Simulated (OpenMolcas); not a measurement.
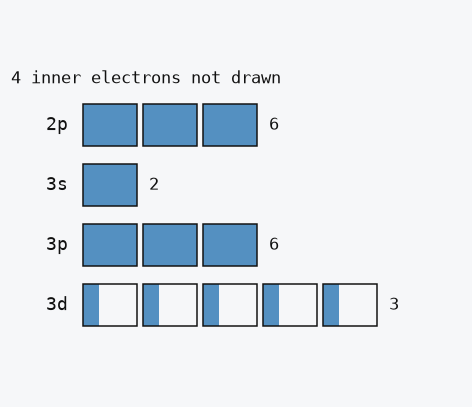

*The outer shells of the leading configuration of the lowest level: a box for each of the 2l + 1 orbitals, shaded by the share of the shell that is filled, with the electron count at the right.*

**Multiconfigurational calculation for Mn⁴⁺**

- system: Mn⁴⁺, among 6 point charges of −2 e at 2.24 Å, tetragonal octahedron (D4h), axial distortion 1.13, whose field is part of the energies.
- method: state-averaged SS-CASPT2, IPEA shift 0.25, imaginary shift 0.1 hartree, closed shells 3s 3p correlated, active space 3 electrons in the shell 3d, basis ANO-RCC-VDZP, DKH2 scalar Hamiltonian, spin-orbit coupling by RASSI with atomic mean-field integrals (OpenMolcas)

## Input
```
&GATEWAY
Coord
1

Mn 0.0 0.0 0.0
Basis=ANO-RCC-VDZP
Group=XYZ
NoMove
AngMom=0.0 0.0 0.0
AMFI
XField
3 Angstrom 0
2.240000 0.000000 0.000000 -2.000000
0.000000 2.240000 0.000000 -2.000000
0.000000 0.000000 2.531200 -2.000000
&SEWARD
&RASSCF
FileOrb=start.orb
Symmetry=1
Spin=4
nActEl=3 0 0
Inactive=3 6
Ras2=5 0
CIRoot=10 10 1
SDav=10
CIMx=300
Iter=120 100
PrWF=0.3
OrbListing=Nothing
MaxOrb=0
>>> COPY $Project.JobIph JOB001
&RASSCF
FileOrb=start.orb
Symmetry=1
Spin=2
nActEl=3 0 0
Inactive=3 6
Ras2=5 0
CIRoot=40 40 1
SDav=40
CIMx=300
Iter=120 100
PrWF=0.3
OrbListing=Nothing
MaxOrb=0
>>> COPY $Project.JobIph JOB002
&RASSI
NrOfJobIphs=2 10 40
1 2 3 4 5 6 7 8 9 10
1 2 3 4 5 6 7 8 9 10 11 12 13 14 15 16 17 18 19 20 21 22 23 24 25 26 27
28 29 30 31 32 33 34 35 36 37 38 39 40
IphNames
JOB001
JOB002
EJob
SpinOrbit
DIPRint=1.0
SOCoupling=1000.0
Subsets=2
Property=9
'ANGMOM' 1 'ANGMOM' 2 'ANGMOM' 3 'MLTPL  1' 1 'MLTPL  1' 2 'MLTPL  1' 3
'AMFI' 1 'AMFI' 2 'AMFI' 3
SOProperty=3
'ANGMOM' 1 'ANGMOM' 2 'ANGMOM' 3
>>> COPY JOB001 $Project.JobIph
&CASPT2
Multistate=10 1 2 3 4 5 6 7 8 9 10
NoMult
Frozen=2 3
IPEA=0.25
Imaginary=0.1
MaxIter=60
WThr=0.0 0.3 0.05
PrWF=0.5
NoMix
>>> COPY JOB002 $Project.JobIph
&CASPT2
Multistate=40 1 2 3 4 5 6 7 8 9 10 11 12 13 14 15 16 17 18 19 20 21 22
23 24 25 26 27 28 29 30 31 32 33 34 35 36 37 38 39 40
NoMult
Frozen=2 3
IPEA=0.25
Imaginary=0.1
MaxIter=60
WThr=0.0 0.3 0.05
PrWF=0.5
NoMix
```

The file start.orb holds starting orbitals from an earlier step. A driver script formed the levels outside the program, from RASSI's spin-orbit matrix and the CASPT2 energies (for multi-state variants, the effective Hamiltonian), averaged over the components of each term or state. The log and the time are those of the CASPT2 step.

Launched with:
```bash
OMP_NUM_THREADS=1 MOLCAS_MEM=1689 MOLCAS_PROJECT=a pymolcas a.inp > a.log  # once for each step of the input, in one work folder
```

## The program's output (extracts)
```
--- CASPT2 ---
Orbital specifications:
      -----------------------

      Symmetry species                           1   2
                                                ag  au
      Frozen orbitals                            2   3
      Inactive orbitals                          1   3
      Active orbitals                            5   0
      Secondary orbitals                         7  13
      Deleted orbitals                           0   0
      Number of basis functions                 15  19
Type of calculation                        SS-CASPT2
      Fock operator                              state-specific
      IPEA shift                                 0.25
      Real shift                                 0.00
      Imaginary shift                            0.10
      The input orbitals will be transformed to quasi-canonical
Reference energy:       -1164.4647141603
      E2 (Non-variational):      -0.2271146959
      Shift correction:          -0.0000517873
      E2 (Variational):          -0.2271664832
      Total energy:           -1164.6918806435
      Residual norm:              0.0000001320
      Reference weight:           0.96807
      Contributions to the CASPT2 correlation energy
      Active & Virtual Only:         -0.0114409822
      One Inactive Excited:          -0.0993213323
      Two Inactive Excited:          -0.1163523815
Reference energy:       -1164.4605767297
      E2 (Non-variational):      -0.2291779741
      Shift correction:          -0.0000539041
      E2 (Variational):          -0.2292318783
      Total energy:           -1164.6898086080
      Residual norm:              0.0000001985
      Reference weight:           0.96739
      Contributions to the CASPT2 correlation energy
      Active & Virtual Only:         -0.0117496027
      One Inactive Excited:          -0.1002593857
      Two Inactive Excited:          -0.1171689858
::    CASPT2 Root  1     Total energy:  -1164.69188064
::    CASPT2 Root  2     Total energy:  -1164.68980861
::    CASPT2 Root  3     Total energy:  -1164.68980860
::    CASPT2 Root  4     Total energy:  -1164.68494509
::    CASPT2 Root  5     Total energy:  -1164.68251480
::    CASPT2 Root  6     Total energy:  -1164.68251479
::    CASPT2 Root  7     Total energy:  -1164.68387305
::    CASPT2 Root  8     Total energy:  -1164.61602295
::    CASPT2 Root  9     Total energy:  -1164.60615196
::    CASPT2 Root 10     Total energy:  -1164.60615198
--- CASPT2 ---
Orbital specifications:
      -----------------------

      Symmetry species                           1   2
                                                ag  au
      Frozen orbitals                            2   3
      Inactive orbitals                          1   3
      Active orbitals                            5   0
      Secondary orbitals                         7  13
      Deleted orbitals                           0   0
      Number of basis functions                 15  19
Type of calculation                        SS-CASPT2
      Fock operator                              state-specific
      IPEA shift                                 0.25
      Real shift                                 0.00
      Imaginary shift                            0.10
      The input orbitals will be transformed to quasi-canonical
Reference energy:       -1164.3684423567
      E2 (Non-variational):      -0.2384218281
      Shift correction:          -0.0000619168
      E2 (Variational):          -0.2384837448
      Total energy:           -1164.6069261015
      Residual norm:              0.0000001173
      Reference weight:           0.96504
      Contributions to the CASPT2 correlation energy
      Active & Virtual Only:         -0.0137561491
      One Inactive Excited:          -0.1052503161
      Two Inactive Excited:          -0.1194153629
Reference energy:       -1164.3676430506
      E2 (Non-variational):      -0.2383267706
      Shift correction:          -0.0000617832
      E2 (Variational):          -0.2383885538
      Total energy:           -1164.6060316044
      Residual norm:              0.0000001237
      Reference weight:           0.96506
      Contributions to the CASPT2 correlation energy
      Active & Virtual Only:         -0.0137223299
      One Inactive Excited:          -0.1051486538
      Two Inactive Excited:          -0.1194557869
::    CASPT2 Root  1     Total energy:  -1164.60692610
::    CASPT2 Root  2     Total energy:  -1164.60603160
::    CASPT2 Root  3     Total energy:  -1164.60603160
::    CASPT2 Root  4     Total energy:  -1164.60529004
::    CASPT2 Root  5     Total energy:  -1164.60305369
::    CASPT2 Root  6     Total energy:  -1164.60293171
::    CASPT2 Root  7     Total energy:  -1164.60319092
::    CASPT2 Root  8     Total energy:  -1164.60239164
::    CASPT2 Root  9     Total energy:  -1164.60239165
::    CASPT2 Root 10     Total energy:  -1164.57657070
::    CASPT2 Root 11     Total energy:  -1164.57657070
::    CASPT2 Root 12     Total energy:  -1164.57518436
::    CASPT2 Root 13     Total energy:  -1164.57433906
::    CASPT2 Root 14     Total energy:  -1164.57138886
::    CASPT2 Root 15     Total energy:  -1164.57690594
::    CASPT2 Root 16     Total energy:  -1164.57690593
::    CASPT2 Root 17     Total energy:  -1164.56830080
::    CASPT2 Root 18     Total energy:  -1164.56830080
::    CASPT2 Root 19     Total energy:  -1164.57550573
::    CASPT2 Root 20     Total energy:  -1164.56554049
::    CASPT2 Root 21     Total energy:  -1164.56345094
::    CASPT2 Root 22     Total energy:  -1164.56445510
::    CASPT2 Root 23     Total energy:  -1164.56445510
::    CASPT2 Root 24     Total energy:  -1164.57563306
::    CASPT2 Root 25     Total energy:  -1164.57316165
::    CASPT2 Root 26     Total energy:  -1164.56563005
::    CASPT2 Root 27     Total energy:  -1164.56563006
::    CASPT2 Root 28     Total energy:  -1164.56365231
::    CASPT2 Root 29     Total energy:  -1164.49610109
::    CASPT2 Root 30     Total energy:  -1164.49556128
```

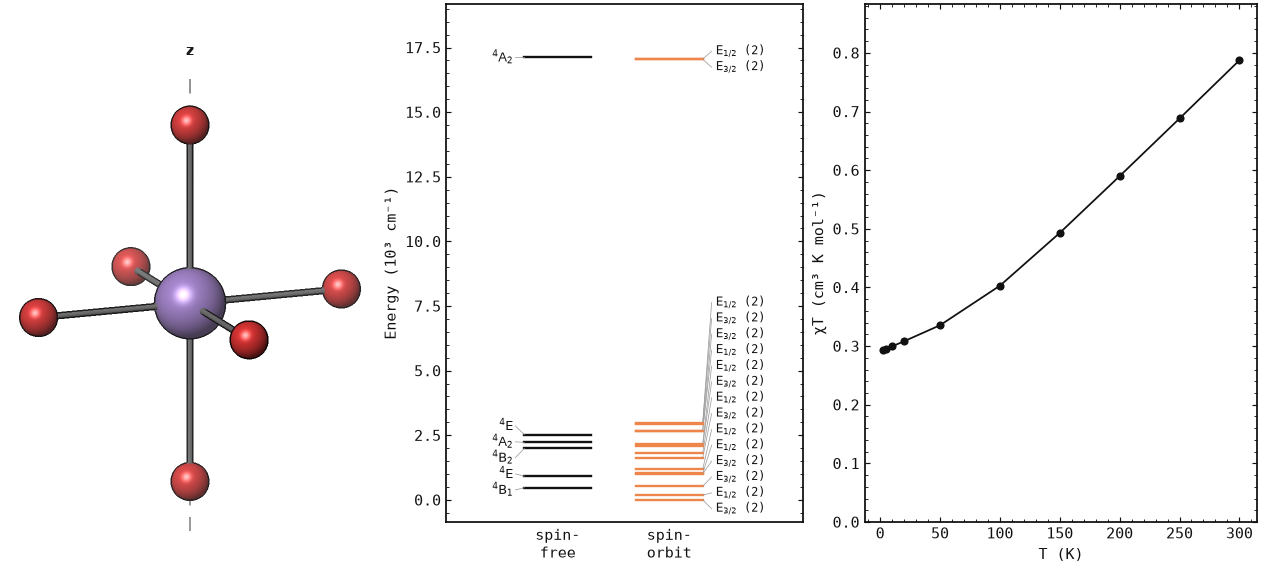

*Mn⁴⁺ (3d³) among 6 point charges of −2 e at 2.24 Å, arranged as: tetragonal octahedron (D4h), axial distortion 1.13, with its levels and susceptibility. Labels give the representation in O, Td, D4 or D3 as the site allows (double group for half-integer spin) where it could be assigned and, in brackets, the degeneracy; spin-free states, where drawn, share the zero of the spin-orbit levels. Powder susceptibility by Van Vleck's formula.*

The ground level is E₃/₂, a Kramers doublet, 100 % from states of spin multiplicity 4. Its principal g values are 1.19, 1.99 and 1.99. The next level lies at 187 cm⁻¹ (E₁/₂). The lowest spin-free state is ⁴B₁, from the free-ion F term; of the same spin there follow at 455 cm⁻¹ (⁴E), 1,520 cm⁻¹ (⁴B₂) and 1,760 cm⁻¹ (⁴A₂) above it. χT is 0.293 cm³ K mol⁻¹ at 2 K and 0.787 at 300 K, an effective moment of 2.51 μB.

## Summary

| quantity | value |
| --- | --- |
| outcome | converged |
| energy of the lowest spin-free term | −1164.69188 hartree |
| energy of the lowest spin-orbit level | −1164.69401 hartree |
| CASPT2 correlation energy | −0.2272 hartree |
| largest spread among components of a term | 0.0 cm⁻¹ |
| lowest reference weight | 0.960 |
| hardware | 1 thread of Arm Neoverse V1, 24 GiB of memory available, shared host |
| wall time | 3.4 s |

## Remarks

Limits: point charges lack covalency, field too small at true ligand charges.
